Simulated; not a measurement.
# Geometry relaxation of CdSe

The run: geometry relaxation of CdSe (P6₃mc, 4 atoms in the cell). Method and program: DFT, PBE, plane-wave PAW, default files, scalar-relativistic, frozen cores, no spin polarisation.

It belongs to a series of runs on one base structure; here: z stretched by +3 %, ions relaxed. Figures and captions count atoms from 1; the log counts them from 0 in places.

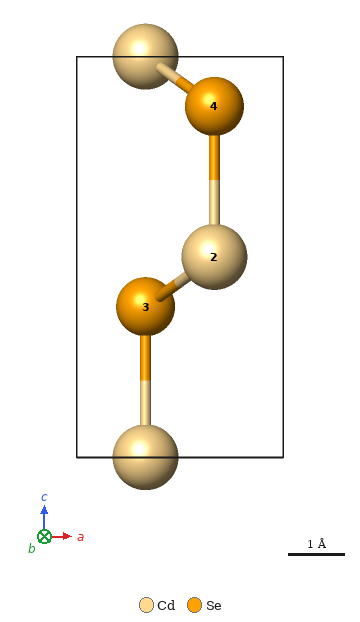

Figure 1. The structure as given in the input (ball-and-stick view of the cell of the calculation, along the b axis; atoms are numbered from 1 in the order of the input). Near neighbours in the crystal (not all of them lie inside the picture): Cd has 4 Se at 2.64 to 2.71 Å; Se has 4 Cd at 2.64 to 2.71 Å.

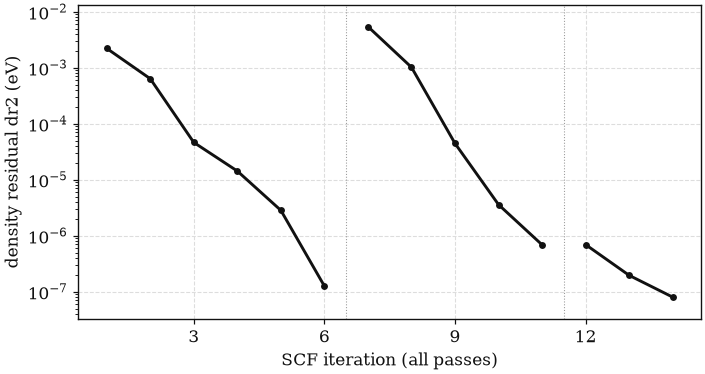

Figure 2. Convergence of the self-consistent field: density residual dr2 against the SCF iteration. The dotted lines part the SCF passes of the relaxation: geometry steps, rejected trials and re-solves on a re-selected basis. The passes take 6, 5 and 3 iterations.

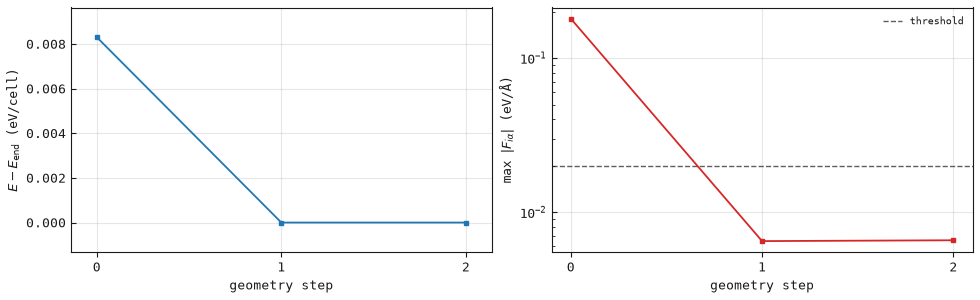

Figure 3. Progress of the relaxation, step by step (the first geometry is step 0 here and step 1 in the log).

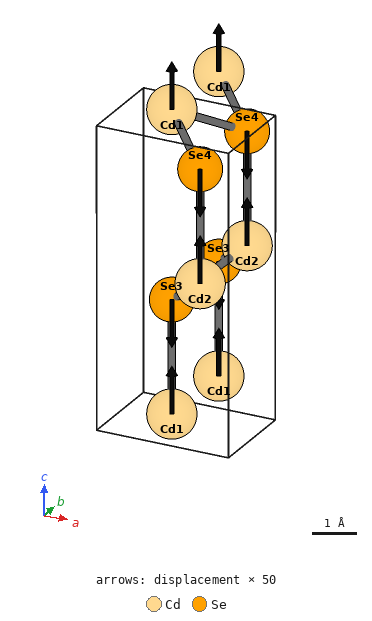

Figure 4. The starting structure with the displacements as black arrows, magnified 50 times (ball-and-stick view of the cell of the calculation, repeated 1 × 2 × 1, seen slightly off an axis). The largest moves, 0.023 Å, are those of Cd1, Cd2, Se3 and Se4. By element the largest moves are Se 0.023 Å, Cd 0.023 Å. The lattice vectors keep their values. Among the contacts that change: Cd1–Se3 2.714 → 2.667 Å, Cd1–Se4 2.639 → 2.655 Å. The space group stays P6_3mc (No. 186). The energy falls by 8.3 meV per cell of the calculation in 2 geometry steps. Largest force component: 0.18 eV/Å at the start, 0.0066 eV/Å at the end. (Atoms are counted from 1 in the order of the input.)

The input that produced these results follows, with the program's output.

Input
```yaml
crystal:
  lattice:
    - [4.299, 0.0, 0.0]
    - [-2.1495, 3.7230432109, 0.0]
    - [0.0, 0.0, 7.2203]
  atoms:
    - { symbol: Cd, position: [0.3333333333, 0.6666666667, 0.0004794864] }
    - { symbol: Cd, position: [0.6666666667, 0.3333333333, 0.5004794864] }
    - { symbol: Se, position: [0.3333333333, 0.6666666667, 0.3763105136] }
    - { symbol: Se, position: [0.6666666667, 0.3333333333, 0.8763105136] }
kpoints:
  mp_grid: { grid: [12, 12, 6] }
scf:
  occupations: { method: fermi_dirac, width: 0.02 }
hamiltonian:
  xc: pbe
  pseudopotentials: { kind: paw, frozen_core: stored }
output:
  forces: true
  stress: true
  populations: true
  efg: {}
relax:
  f_tol: 0.02
  max_steps: 60
```

Launch command:
```bash
dft run input.yaml --threads 1 --pin off --max-ram 3072MiB --backend cpu --events-out ev --progress --plain --runs-dir out
```

The program's output
```
Warning: output.stress: scf.convergence.dr2_threshold = 1e-7 eV (the SCF's general default) is looser than the 4e-10 eV advised for a printed stress (1e-10 eV for each atom of the cell: 4). What an SCF threshold leaves in a stress goes as its square root, and in the free energy as the threshold itself, and one threshold admits the most on a small cell: of the crystals measured, under no hybrid functional and no lock of the moments, on runs that ended without the residual-converged pass, on stresses that held no estimate of that error, the worst erred by over 100 MPa in a component at 1e-7 eV an atom and by under 5 at 1e-10. Every solve of this run answers to scf.convergence.dr2_threshold, and the tensor of one is reported: a single SCF on the reported geometry and on this run's grids (its basis.xc_grid and basis.ecutrho_ratio typed), with scf.convergence.dr2_threshold at 4e-10 eV or tighter, prints it and tightens no other solve. Else set scf.convergence.dr2_threshold to 4e-10 eV or tighter. The threshold is an SCF's pass mark: one that does not reach it within its budget of iterations ends unconverged, or closes short of it on a stop that the run arms, and scf.convergence.dr2_threshold's page says what that costs each kind of run
Cd: output.efg is read without spin–orbit coupling, which moves field gradients at and beside such atoms by some per cent and up to a factor of two; PAW files take it under magnetization.noncollinear and magnetization.spin_orbit
Engine: dft, x86_64-unknown-linux-gnu
Pseudopotentials: kind: paw
Pseudopotential: Cd, paw, valence charge 20, recommended cutoff 420 eV (normal), Cd.paw
Pseudopotential: Se, paw, valence charge 16, recommended cutoff 420 eV (normal), Se.paw
Functional definition: PBE
  parameter kappa = 0.804
  parameter beta = 0.06672455060314922
  exchange = pbe_x(kappa = kappa, mu = beta*pi^2/3)
  correlation = pbe_c(beta = beta)
Crystal: 4 atoms, lattice volume = 115.564 Å³
Basis set: ecut = 420 eV, 2251 PW (Γ), exchange–correlation on 60×60×100 points (8 copies of the dense FFT grid, shifted against one another)
Bands: 44, of which v1, the nominal top of the filled ones, is band 36 counted from 1 (35 counted from 0)
Symmetry: 12 space group operations
Space group: P63mc (ITA 186), of the structure as read, at distance tolerance 4.9e-5 Å
k-points: 76 of 864 (time reversal used)
Non-local potential: Cd, projectors of the file, l = 0: 3, l = 1: 2, l = 2: 2, l = 3: 1
Non-local potential: Se, projectors of the file, l = 0: 2, l = 1: 2, l = 2: 3, l = 3: 1
PAW form: soft (Blöchl's): semilocal exchange-correlation on the pseudo side does not see the compensation charge
PAW one-centre angular grid: Cd, 590 points (default); XC on 64 Gauss nodes
PAW one-centre angular grid: Se, 590 points (default); XC on 64 Gauss nodes
Initial density: superposition of atomic densities (neutral atoms: chi_scale 0, normalization atom), corrected by the library's trained network
Initial wavefunctions: pseudopotential atomic-orbital guess
Functional: x = pbe(κ = 0.804, μ = 0.2195149727645171), c = pbe(β = 0.06672455060314922)
SCF iter   1: F=—  HF=-27449.557334 eV  |F-HF|=—  |Δ(HF+E_count)|=         —  Δρ=9.70e-4  dr2=2.22e-3  ethr=1.77e-3  ⟨swp⟩=6.5  Hψ=12506  notcnv=0  defer=1
preconditioner: auto → Resta (q_TF=auto, 2.521 Å⁻¹)  ε∞=4.0  [insulator: Δε(μ)=0.566 eV  Ē_g=12.031 eV  σ=0.020 eV  W_gap=1.00  n_scr=34 (ndim 8)  ℏωp=20.7 eV  f_vac=0.210  D(μ)=0.00/eV (n_scr^D=0)  ε∞_Penn≈4.0]
SCF iter   2: F=—  HF=-27449.558287 eV  |F-HF|=—  |Δ(HF+E_count)|=   9.53e-4  Δρ=5.43e-4  dr2=6.37e-4  ethr=3.09e-6  ⟨swp⟩=2.0  Hψ=5706  notcnv=0  defer=216
SCF iter   3: F=—  HF=-27449.558324 eV  |F-HF|=—  |Δ(HF+E_count)|=   3.69e-5  Δρ=2.25e-4  dr2=4.64e-5  ethr=8.85e-7  ⟨swp⟩=2.0  Hψ=4867  notcnv=0  defer=216
SCF iter   4: F=—  HF=-27449.558344 eV  |F-HF|=—  |Δ(HF+E_count)|=   1.96e-5  Δρ=1.05e-4  dr2=1.43e-5  ethr=6.44e-8  ⟨swp⟩=2.0  Hψ=5244  notcnv=0  defer=216
iter 5 did not close the SCF: its close was put off for the readings that it lacked (scf_convergence_deferred on its scf_iter line)
SCF iter   5: F=-27449.558364 eV  HF=-27449.558364 eV  |F-HF|=2.73e-7  |Δ(HF+E_count)|=   1.98e-5  Δρ=4.11e-5  dr2=2.84e-6  ethr=1.98e-8  ⟨swp⟩=2.0  Hψ=4496  notcnv=0  defer=216
SCF iter   6: F=-27449.558365 eV  HF=-27449.558365 eV  |F-HF|=2.64e-7  |Δ(HF+E_count)|=   1.23e-6  Δρ=1.12e-5  dr2=1.26e-7  ethr=3.94e-9  ⟨swp⟩=2.0  Hψ=10416  notcnv=0
SCF 1 converged in 6 iterations: F = -27449.558365 eV  dr2 = 1.26e-7
  greatest PAW one-centre occupation: 1.000 electrons in one spin orbital (limit 2), on the Cd atom at site 0 (counted from 0), in its partial waves of l = 0
relax step   1: F+E_penalty+E_count = -27449.55836516 eV  Δ(F+E_penalty+E_count) = +0.000e0 eV  max|allowed force component| = 1.805e-1 eV/Å  Δτ_max = 0.0000 Å  (6 SCF iters, dr2 threshold 1.00e-5 eV, accepted)
Initial density: handed on by an earlier stage of this run
Initial wavefunctions: those handed on with the density
iter 1 solved again at ethr=7.17e-6 eV; its pass at ethr=3.10e-3 eV (dr2=5.16e-3 eV) is discarded
SCF iter   1: F=—  HF=-27449.568662 eV  |F-HF|=—  |Δ(HF+E_count)|=         —  Δρ=2.68e-3  dr2=5.44e-3  ethr=7.17e-6  ⟨swp⟩=2.0  Hψ=10324  notcnv=0  defer=221
preconditioner: auto → Resta (q_TF=auto, 2.521 Å⁻¹)  ε∞=4.0  [insulator: Δε(μ)=0.546 eV  Ē_g=12.026 eV  σ=0.020 eV  W_gap=1.00  n_scr=34 (ndim 8)  ℏωp=20.7 eV  f_vac=0.206  D(μ)=0.00/eV (n_scr^D=0)  ε∞_Penn≈4.0]
SCF iter   2: F=—  HF=-27449.566872 eV  |F-HF|=—  |Δ(HF+E_count)|=   1.79e-3  Δρ=1.20e-3  dr2=1.02e-3  ethr=7.17e-6  ⟨swp⟩=2.2  Hψ=4826  notcnv=0  defer=221
SCF iter   3: F=—  HF=-27449.566652 eV  |F-HF|=—  |Δ(HF+E_count)|=   2.20e-4  Δρ=1.99e-4  dr2=4.45e-5  ethr=1.42e-6  ⟨swp⟩=2.0  Hψ=5629  notcnv=0  defer=221
SCF iter   4: F=—  HF=-27449.566671 eV  |F-HF|=—  |Δ(HF+E_count)|=   1.91e-5  Δρ=5.35e-5  dr2=3.59e-6  ethr=6.18e-8  ⟨swp⟩=2.0  Hψ=4491  notcnv=0  defer=221
SCF iter   5: F=-27449.566672 eV  HF=-27449.566672 eV  |F-HF|=1.17e-7  |Δ(HF+E_count)|=   1.04e-6  Δρ=2.38e-5  dr2=6.88e-7  ethr=2.83e-9  ⟨swp⟩=4.0  Hψ=11667  notcnv=0
SCF 2 converged in 5 iterations: F = -27449.566672 eV  dr2 = 6.88e-7
relax step   2: F+E_penalty+E_count = -27449.56667175 eV  Δ(F+E_penalty+E_count) = -8.307e-3 eV  max|allowed force component| = 6.500e-3 eV/Å  Δτ_max = 0.0231 Å  (5 SCF iters, dr2 threshold 2.04e-6 eV, accepted)
iter 1 solved again at ethr=9.64e-10 eV; its pass at ethr=3.10e-3 eV (dr2=6.94e-7 eV) is discarded
SCF iter   1: F=—  HF=-27449.566655 eV  |F-HF|=—  |Δ(HF+E_count)|=         —  Δρ=2.39e-5  dr2=6.94e-7  ethr=9.64e-10  ⟨swp⟩=1.0  Hψ=8587  notcnv=0  defer=221
preconditioner: auto → Resta (q_TF=auto, 2.521 Å⁻¹)  ε∞=4.0  [insulator: Δε(μ)=0.548 eV  Ē_g=12.025 eV  σ=0.020 eV  W_gap=1.00  n_scr=34 (ndim 8)  ℏωp=20.7 eV  f_vac=0.207  D(μ)=0.00/eV (n_scr^D=0)  ε∞_Penn≈4.0]
SCF iter   2: F=—  HF=-27449.566672 eV  |F-HF|=—  |Δ(HF+E_count)|=   1.67e-5  Δρ=1.06e-5  dr2=1.96e-7  ethr=9.64e-10  ⟨swp⟩=2.0  Hψ=5251  notcnv=0  defer=221
SCF iter   3: F=-27449.566672 eV  HF=-27449.566672 eV  |F-HF|=1.05e-7  |Δ(HF+E_count)|=   1.68e-7  Δρ=6.39e-6  dr2=8.01e-8  ethr=1.39e-10  ⟨swp⟩=3.9  Hψ=9049  notcnv=0
SCF 3 converged in 3 iterations: F = -27449.566672 eV  dr2 = 8.01e-8
relax step   3: F+E_penalty+E_count = -27449.56667215 eV  Δ(F+E_penalty+E_count) = -3.986e-7 eV  max|allowed force component| = 6.581e-3 eV/Å  Δτ_max = 0.0000 Å  (3 SCF iters, accepted)
NSCF: frozen V_eff on 76 k-points
the band table was solved once a step of the walk had ended and its energy, with any forces and stress, was formed, with the checks that follow a solve (14728 applications of the Hamiltonian). They found nothing against the state; the energy, forces and stress were not computed again (output.eigenvalues in the input reference)
SCF converged after 3 iterations
Free energy (F): -27449.566672 eV
Harris-Foulkes:  -27449.566672 eV  (|F-HF|=1.05e-7)
Internal energy: -27449.566672 eV  (E = F + TS)
E sigma→0 (E₀):  -27449.566672 eV
Fermi energy:    7.426144 eV
--- Per-component energies (eV) ---
  E_band       = -1802.752629
  E_kinetic    = 1246.834308
  E_local      = -12891.481722  (includes V_loc(G=0)·N_el)
  E_nonlocal   = -1124.490831
  E_hartree    = 6124.249184
  E_xc         = -561.727276
  E_vxc        = -639.361489  (∫ρ·V_xc dr)
  E_paw        = -11989.504481  (= ΣΔE_a)
  E_vpaw       = -642.750982  (= ΣTr[D̂ρ^β])
  E_aug_tail   = -0.001198  (compensation charges beyond the density's cutoff)
  E_ewald      = -8253.444655
  E_smearing   = -0.000000  (= −TS)
  E_closure    = -0.000000  (closes the sum)
  Σ components = -27449.566672   (vs F -27449.566672, Δ=0.00e0)
--- Forces (eV/Å), atoms counted from 1 ---
  atom   1  Cd     0.00000000     0.00000000    -0.00661223
  atom   2  Cd     0.00000000     0.00000000    -0.00661223
  atom   3  Se    -0.00000000     0.00000000     0.00655019
  atom   4  Se    -0.00000000     0.00000000     0.00655019
  max |Σ_I F_I| component: 1.24e-4 eV/Å
--- Stress (GPa, compression-positive) ---
        1.760100      -0.000000       0.000000
        0.000000       1.760100       0.000000
        0.000000      -0.000000       0.594809
  P = ⅓ Tr σ = 1.3717 GPa (13.717 kbar)
--- PAW observables at the nuclei: V_zz in 10²¹ V/m², potentials from the cell's mean, atoms counted from 1 ---
  atom   1  Cd V_zz =    +0.117526   η = 0.0000   by run symmetry: allowed
            electrostatic potential = -7703.870756 V   contact ρ = none
  atom   2  Cd V_zz =    +0.117526   η = 0.0000   by run symmetry: allowed
            electrostatic potential = -7703.870756 V   contact ρ = none
  atom   3  Se V_zz =    +2.153680   η = 0.0000   by run symmetry: allowed
            electrostatic potential = -4709.525266 V   contact ρ = none
  atom   4  Se V_zz =    +2.153680   η = 0.0000   by run symmetry: allowed
            electrostatic potential = -4709.525266 V   contact ρ = none
--- Band table (eV; the first three rows and the last of 76) ---
  k-point 0: bands = ["-94.4809", "-94.4809", "-55.5505", "-55.5505", "-55.5504", "-55.5504", "-55.5493", "-55.5491", "-39.5024", "-39.5024", "-39.4983", "-39.4983", "-39.4983", "-39.4983", "-39.4909", "-39.4909", "-39.4909", "-39.4909", "-5.3492", "-5.0092", "-0.7461", "-0.7261", "-0.7261", "-0.6624", "-0.6624", "-0.4206", "-0.4206", "-0.3693", "-0.3693", "-0.1485", "2.8015", "6.4505", "6.4505", "6.9679", "7.1416", "7.1416", "7.6893", "9.4860", "13.0267", "13.0878", "13.0878", "14.1801", "14.1801", "14.5144"]
  k-point 1: bands = ["-94.4809", "-94.4809", "-55.5505", "-55.5505", "-55.5504", "-55.5504", "-55.5493", "-55.5491", "-39.5024", "-39.5024", "-39.4983", "-39.4983", "-39.4983", "-39.4983", "-39.4909", "-39.4909", "-39.4909", "-39.4909", "-5.3266", "-5.0319", "-0.7279", "-0.7226", "-0.7226", "-0.6675", "-0.6675", "-0.4165", "-0.4165", "-0.3721", "-0.3721", "-0.2281", "3.0241", "6.2732", "6.4931", "6.4931", "7.0910", "7.0910", "8.3379", "9.5136", "12.8489", "13.1292", "13.1292", "14.0568", "14.0568", "14.1910"]
  k-point 2: bands = ["-94.4809", "-94.4809", "-55.5505", "-55.5505", "-55.5504", "-55.5504", "-55.5493", "-55.5492", "-39.5024", "-39.5024", "-39.4983", "-39.4983", "-39.4983", "-39.4983", "-39.4909", "-39.4909", "-39.4909", "-39.4909", "-5.2645", "-5.0941", "-0.7126", "-0.7126", "-0.6809", "-0.6809", "-0.6683", "-0.4058", "-0.4058", "-0.3973", "-0.3801", "-0.3801", "3.6074", "5.3236", "6.6118", "6.6118", "6.9563", "6.9563", "9.0833", "9.5617", "12.6374", "13.2601", "13.2601", "13.4834", "13.7776", "13.7776"]
  k-point 75: bands = ["-94.4809", "-94.4809", "-55.5506", "-55.5506", "-55.5506", "-55.5506", "-55.5492", "-55.5492", "-39.5024", "-39.5024", "-39.4984", "-39.4984", "-39.4983", "-39.4983", "-39.4909", "-39.4909", "-39.4908", "-39.4908", "-4.9065", "-4.9065", "-0.5922", "-0.5922", "-0.5884", "-0.5884", "-0.4156", "-0.4156", "-0.4120", "-0.4120", "0.0085", "0.0085", "3.1585", "3.1585", "4.8029", "4.8029", "5.9390", "5.9390", "10.7001", "10.7001", "12.7729", "12.7729", "13.4554", "13.4554", "15.9661", "15.9661"]
--- Relaxed structure (3 steps of the walk, 3 accepted, 0 SCFs on fresh bases) ---
  F+E_penalty+E_count = -27449.56667215 eV   max|allowed force component| = 6.581e-3 eV/Å
  atoms:
    - { symbol: Cd, position: [0.3333333333333333, 0.6666666666666666, 0.003678505122679653] }
    - { symbol: Cd, position: [0.6666666666666666, 0.3333333333333333, 0.5036785051226795] }
    - { symbol: Se, position: [0.3333333333333333, 0.6666666666666666, 0.3731114948773203] }
    - { symbol: Se, position: [0.6666666666666666, 0.3333333333333333, 0.8731114948773203] }
--- Löwdin populations: 4 sites ---
  site symbol       q [e]
     0     Cd     18.7767
     1     Cd     18.7767
     2     Se     17.0337
     3     Se     17.0337
  spilling = 0.005266 (of n_electrons = 72.000000)
```

Trajectory as extended XYZ (Å, eV, eV/Å), 3 frames, from step=1 to step=3
```
4
Lattice="4.2990 0.0000 0.0000 -2.1495 3.7230 0.0000 0.0000 0.0000 7.2203" Properties=species:S:1:pos:R:3:forces:R:3 step=1 energy=-27449.55837
Cd    0.0000    2.4820    0.0035    0.0000   0.0000   0.1804
Cd    2.1495    1.2410    3.6136    0.0000   0.0000   0.1804
Se    0.0000    2.4820    2.7171    0.0000   0.0000  -0.1805
Se    2.1495    1.2410    6.3272    0.0000   0.0000  -0.1805
4
Lattice="4.2990 0.0000 0.0000 -2.1495 3.7230 0.0000 0.0000 0.0000 7.2203" Properties=species:S:1:pos:R:3:forces:R:3 step=2 energy=-27449.56667
Cd    0.0000    2.4820    0.0266    0.0000   0.0000  -0.0065
Cd    2.1495    1.2410    3.6367    0.0000   0.0000  -0.0065
Se    0.0000    2.4820    2.6940    0.0000   0.0000   0.0065
Se    2.1495    1.2410    6.3041    0.0000   0.0000   0.0065
4
Lattice="4.2990 0.0000 0.0000 -2.1495 3.7230 0.0000 0.0000 0.0000 7.2203" Properties=species:S:1:pos:R:3:forces:R:3 step=3 energy=-27449.56667
Cd    0.0000    2.4820    0.0266    0.0000   0.0000  -0.0066
Cd    2.1495    1.2410    3.6367    0.0000   0.0000  -0.0066
Se    0.0000    2.4820    2.6940    0.0000   0.0000   0.0066
Se    2.1495    1.2410    6.3041    0.0000   0.0000   0.0066
```

Key numbers

| quantity | value |
| --- | --- |
| outcome | converged |
| space group (tolerance 0.01 Å) | P6₃mc (186) |
| electrons treated | 72 |
| free energy | −27449.5667 eV |
| Fermi energy | 7.426 eV |
| pressure | 1.37 GPa |
| final volume | 115.56 Å³ |
| field gradient V_zz (10²¹ V/m²) | Cd 0.12, Cd 0.12, Se 2.15, Se 2.15 |
| largest force (length of the vector) at the end, held atoms and coordinates included | 0.007 eV/Å |
| final cell | a = 4.299 Å, b = 4.299 Å, c = 7.220 Å, α = 90.00°, β = 90.00°, γ = 120.00° |
| hardware | 1 thread of Intel Xeon @ 2.50GHz (Skylake/Cascade Lake), 189 GiB of memory available, shared host |
| wall time | 2.2 min |
| peak memory | 0.63 GiB |

Remarks

The program warns: the field gradients leave out spin–orbit coupling; the SCF threshold is looser than advised for the printed stress.
